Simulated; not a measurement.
Single-point calculation of LiBr

System: LiBr (2 atoms in the cell).
Method: DFT, PBEsol, PAW with the program's default frozen-core files, scalar-relativistic; levels and slopes on a fine mesh, independent-particle optical spectra, no spin polarisation.

The structure derives from an entry of the Crystallography Open Database. It belongs to a series of runs on one base structure; here: PAW files in place of LAPW.

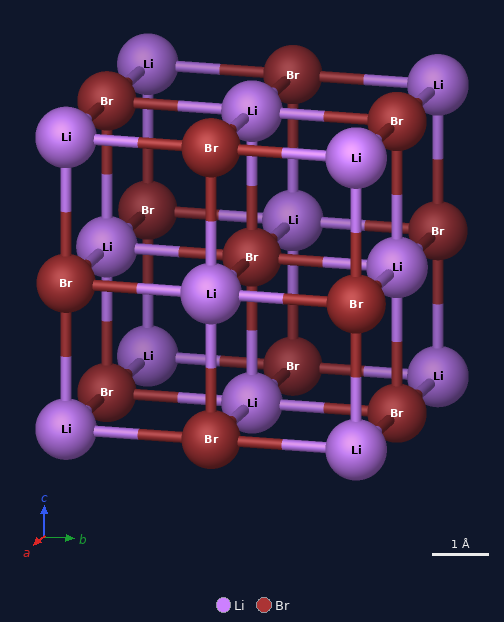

The structure (ball-and-stick view of the cell 4 times as large as that of the calculation, set on its symmetry axes, seen slightly off an axis). Near neighbours in the crystal (not all of them lie inside the picture): Li has 6 Br at 2.71 Å; Br has 6 Li at 2.71 Å.

## Key numbers

- outcome: converged
- space group (tolerance 0.01 Å): Fm-3m (225)
- electrons treated: 10
- free energy: −2942.5873 eV
- Fermi energy: 2.395 eV
- gap on the k-point mesh: 4.98 eV
- pressure: −0.02 GPa
- largest force (length of the vector): under 0.001 eV/Å
- hardware: 1 thread of Arm Neoverse V1, 24 GiB of memory available, shared host
- wall time: 14 s
- peak memory: 0.55 GiB

## Input
```yaml
crystal:
  lattice:
    - [0.0, 2.70612999039, 2.70612999039]
    - [2.70612999039, 0.0, 2.70612999039]
    - [2.70612999039, 2.70612999039, 0.0]
  atoms:
    - { symbol: Li, position: [0.0, 0.0, 0.0] }
    - { symbol: Br, position: [0.5, 0.5, 0.5] }
kpoints:
  mp_grid: { grid: [8, 8, 8] }
scf:
  occupations: { method: fixed }
hamiltonian:
  xc: pbesol
  pseudopotentials: { kind: paw }
output:
  forces: true
  stress: true
  eigenvalues: true
  eigenstates:
    nscf_kmesh: { grid: [12, 12, 12] }
    de_dk: true
    e_range: [-9, 14.97821434624]
  optics:
    e_range: [0, 20]
    de: 0.2
    sigma: 0.15
    bands: { spectra_wanted_up_to: 20 }
    nscf_kmesh: { grid: [12, 12, 12] }
checkpoint:
  write: ck
  write_wavefunctions: false
```

Run as:
```bash
dft run input.yaml --threads 1 --pin off --max-ram 3072MiB --backend cpu --events-out ev --progress --plain --runs-dir out
```

## Log
```
Engine: dft, aarch64-unknown-linux-gnu
Pseudopotentials: kind: paw
Pseudopotential: Li, paw, valence charge 3, recommended cutoff 420 eV (normal), Li.paw
Pseudopotential: Br, paw, valence charge 7, recommended cutoff 420 eV (normal), Br.paw
Functional definition: PBEsol
  exchange = pbesol_x
  correlation = pbesol_c
Crystal: 2 atoms, lattice volume = 39.635 Å³
Basis set: ecut = 420 eV, 749 PW (Γ), exchange–correlation on 54×54×54 points (8 copies of the dense FFT grid, shifted against one another)
Bands: 9, of which v1, the nominal top of the filled ones, is band 5 counted from 1 (4 counted from 0)
Symmetry: 48 space group operations
Space group: Fm-3m (ITA 225), of the structure as read, at distance tolerance 3.4e-5 Å
k-points: 29 of 512
Non-local potential: Li, projectors of the file, l = 0: 3, l = 1: 2, l = 2: 1
Non-local potential: Br, projectors of the file, l = 0: 2, l = 1: 2, l = 2: 2
PAW form: soft (Blöchl's): semilocal exchange-correlation on the pseudo side does not see the compensation charge
PAW frozen core: Br, regenerated for the run's functional, and the local potential with it (the file was generated under x = pbe(κ = 0.804, μ = 0.2195149727645171), c = pbe(β = 0.06672455060314922))
PAW one-centre angular grid: Li, 110 points (default); XC on 64 Gauss nodes
PAW one-centre angular grid: Br, 110 points (default); XC on 64 Gauss nodes
Initial density: superposition of atomic densities (neutral atoms: chi_scale 0, normalization atom), corrected by the library's trained network
Initial wavefunctions: pseudopotential atomic-orbital guess
Functional: x = pbesol(κ = 0.804, μ = 0.12345679012345678), c = pbesol(β = 0.046)
SCF iter   1: F=—  HF=-2942.588302 eV  |F-HF|=—  |Δ(HF+E_count)|=         —  Δρ=2.33e-3  dr2=2.85e-3  ethr=1.77e-3  ⟨swp⟩=5.6  Hψ=1617  notcnv=0  defer=51
preconditioner: auto → none  [insulator: Δε(μ)=4.970 eV  Ē_g=13.060 eV  n_scr=8 (ndim 8)  ℏωp=16.7 eV  f_vac=0.000  ε∞_Penn≈2.6]
SCF iter   2: F=—  HF=-2942.587287 eV  |F-HF|=—  |Δ(HF+E_count)|=   1.01e-3  Δρ=8.89e-4  dr2=2.00e-4  ethr=2.85e-5  ⟨swp⟩=2.3  Hψ=672  notcnv=0  defer=53
SCF iter   3: F=—  HF=-2942.587252 eV  |F-HF|=—  |Δ(HF+E_count)|=   3.57e-5  Δρ=2.33e-4  dr2=1.72e-5  ethr=2.00e-6  ⟨swp⟩=2.0  Hψ=435  notcnv=0  defer=53
SCF iter   4: F=—  HF=-2942.587255 eV  |F-HF|=—  |Δ(HF+E_count)|=   3.20e-6  Δρ=3.92e-5  dr2=3.39e-7  ethr=1.72e-7  ⟨swp⟩=2.0  Hψ=407  notcnv=0  defer=47
SCF iter   5: F=—  HF=-2942.587256 eV  |F-HF|=—  |Δ(HF+E_count)|=   1.14e-6  Δρ=1.83e-6  dr2=8.71e-10  ethr=3.39e-9  ⟨swp⟩=2.8  Hψ=431  notcnv=0  defer=11
SCF iter   6: F=—  HF=-2942.587256 eV  |F-HF|=—  |Δ(HF+E_count)|=  2.51e-10  Δρ=2.62e-7  dr2=1.63e-11  ethr=8.71e-12  ⟨swp⟩=2.0  Hψ=377  notcnv=0  defer=11
SCF iter   7: F=-2942.587256 eV  HF=-2942.587256 eV  |F-HF|=4.55e-13  |Δ(HF+E_count)|=  1.05e-11  Δρ=9.06e-9  dr2=1.38e-14  ethr=1.00e-12  ⟨swp⟩=8.2  Hψ=1520  notcnv=0
SCF 1 converged in 7 iterations: F = -2942.587256 eV  dr2 = 1.38e-14
  greatest PAW one-centre occupation: 0.999 electrons in one spin orbital (limit 2), on the Li atom at site 0 (counted from 0), in its partial waves of l = 0
NSCF: frozen V_eff on 72 k-points
Optics k sum: 0 of 72 k-points
Optics k sum: 4 of 72 k-points
Optics k sum: 8 of 72 k-points
Optics k sum: 11 of 72 k-points
Optics k sum: 15 of 72 k-points
Optics k sum: 18 of 72 k-points
Optics k sum: 22 of 72 k-points
Optics k sum: 26 of 72 k-points
Optics k sum: 29 of 72 k-points
Optics k sum: 33 of 72 k-points
Optics k sum: 36 of 72 k-points
Optics k sum: 40 of 72 k-points
Optics k sum: 44 of 72 k-points
Optics k sum: 47 of 72 k-points
Optics k sum: 51 of 72 k-points
Optics k sum: 54 of 72 k-points
Optics k sum: 58 of 72 k-points
Optics k sum: 62 of 72 k-points
Optics k sum: 65 of 72 k-points
Optics k sum: 69 of 72 k-points
Optics k sum: 72 of 72 k-points
Optics k sum: 0 of 72 k-points
Optics k sum: 4 of 72 k-points
Optics k sum: 8 of 72 k-points
Optics k sum: 11 of 72 k-points
Optics k sum: 15 of 72 k-points
Optics k sum: 18 of 72 k-points
Optics k sum: 22 of 72 k-points
Optics k sum: 26 of 72 k-points
Optics k sum: 29 of 72 k-points
Optics k sum: 33 of 72 k-points
Optics k sum: 36 of 72 k-points
Optics k sum: 40 of 72 k-points
Optics k sum: 44 of 72 k-points
Optics k sum: 47 of 72 k-points
Optics k sum: 51 of 72 k-points
Optics k sum: 54 of 72 k-points
Optics k sum: 58 of 72 k-points
Optics k sum: 62 of 72 k-points
Optics k sum: 65 of 72 k-points
Optics k sum: 69 of 72 k-points
Optics k sum: 72 of 72 k-points
NSCF: frozen V_eff on 1 k-points
NSCF: frozen V_eff on 72 k-points
output.optics: what the bands over the 24 summed would add to eps1, eps2 and the energy-loss function is held between a lower and an upper bound (5 Lanczos steps). eps1, eps2 and their loss function (loss_summed_bands) are given on every row as the summed bands alone make them. Along an axis, on a row where the two bounds hold the loss function to about 1 % of the greater of itself and 0.5 % of |1/eps|, its cell (loss_completed) is given, with the completed eps1 and eps2 that it is formed of (a cell that is left empty reads nan in the table and null in the record). The two bounds hold it so along every axis on all 101 rows up to 20.000 eV. The run works to bound the rows up to 20.000 eV and no higher ones: a peak of the loss function over that energy may be left empty with no warning. To have the run work for it, set output.optics.bands.spectra_wanted_up_to to a higher energy. perfect_screening_sum, loss_f_sum_n_eff and, beside carriers, perfect_screening_limit are those of loss_summed_bands: over the bounded function the two sums would run over rows that are not all bounded, and lack what the bands left out lay past the top of the energy grid. Bounded is said of the bands left out alone, which are those that the basis at basis.ecutwfc holds: it says nothing of that cutoff, of the k-point mesh, of what the sum inside its cells errs by (eps2_relative_error), of the factors of all_electron_strengths, nor of how far the SCF is converged. The bands left out are taken at the k-points, and what their mean over the points' cells stands off that by is in neither bound: the run's estimate of it, which the test of a row counts in, is 0.01 % of |eps| at the most among the values given; where the mean stood off by over 0.5 % the points' spread read 0.1 to 3 times that
SCF converged after 7 iterations
Free energy (F): -2942.587256 eV
Harris-Foulkes:  -2942.587256 eV  (|F-HF|=4.55e-13)
Internal energy: -2942.587256 eV  (E = F + TS)
E sigma→0 (E₀):  -2942.587256 eV
Fermi energy:    2.395197 eV
--- Per-component energies (eV) ---
  E_band       = -98.167433
  E_kinetic    = 155.978432
  E_local      = -302.652749  (includes V_loc(G=0)·N_el)
  E_nonlocal   = 37.529279
  E_hartree    = 76.557365
  E_xc         = -273.029131
  E_vxc        = -118.754406  (∫ρ·V_xc dr)
  E_paw        = -2222.426639  (= ΣΔE_a)
  E_vpaw       = -23.382737  (= ΣTr[D̂ρ^β])
  E_aug_tail   = 0.000018  (compensation charges beyond the density's cutoff)
  E_ewald      = -414.636101
  E_core_change = 0.092270  (= ΣΔE_core)
  E_smearing   = -0.000000  (= −TS)
  E_closure    = -0.000000  (closes the sum)
  Σ components = -2942.587256   (vs F -2942.587256, Δ=0.00e0)
--- Forces (eV/Å), atoms counted from 1 ---
  atom   1  Li    -0.00000000     0.00000000     0.00000000
  atom   2  Br     0.00000000    -0.00000000    -0.00000000
  max |Σ_I F_I| component: 1.72e-29 eV/Å
--- Stress (GPa, compression-positive) ---
       -0.020460      -0.000000       0.000000
        0.000000      -0.020460       0.000000
       -0.000000       0.000000      -0.020460
  P = ⅓ Tr σ = -0.0205 GPa (-0.205 kbar)
--- Band table (eV; the first three rows and the last of 29) ---
  k-point 0: bands = ["-41.2388", "-11.2376", "2.3952", "2.3952", "2.3952", "7.3779", "12.8344", "12.8344", "12.8344"]
  k-point 1: bands = ["-41.2386", "-11.1661", "1.7531", "2.3480", "2.3480", "7.9222", "12.0917", "12.7020", "12.7020"]
  k-point 2: bands = ["-41.2381", "-10.9842", "0.5666", "2.2412", "2.2412", "8.3420", "11.5671", "11.5671", "12.2072"]
  k-point 28: bands = ["-41.2369", "-10.4835", "0.0324", "0.0324", "1.1426", "10.5098", "10.9709", "11.8489", "11.8489"]
--- Fermi surface from the table of eigenstates not read: on its mesh, or on one of the eight of every second point, the electrons fill whole bands (an insulator's do; a metal wants a denser output.eigenstates.nscf_kmesh) ---
```

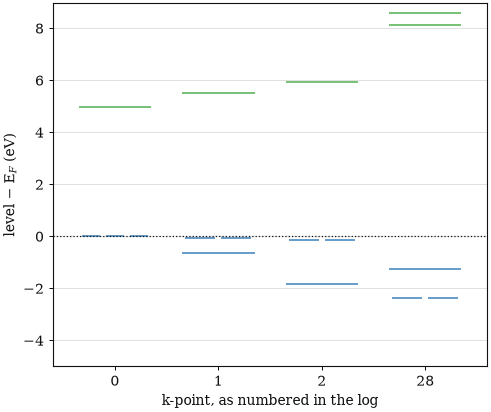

Kohn–Sham levels near the Fermi level (dotted) at the few k-points that the log prints; levels within 0.02 eV of each other stand side by side. Among these points the highest filled and lowest empty levels are 4.98 eV apart, which is the gap on the mesh.
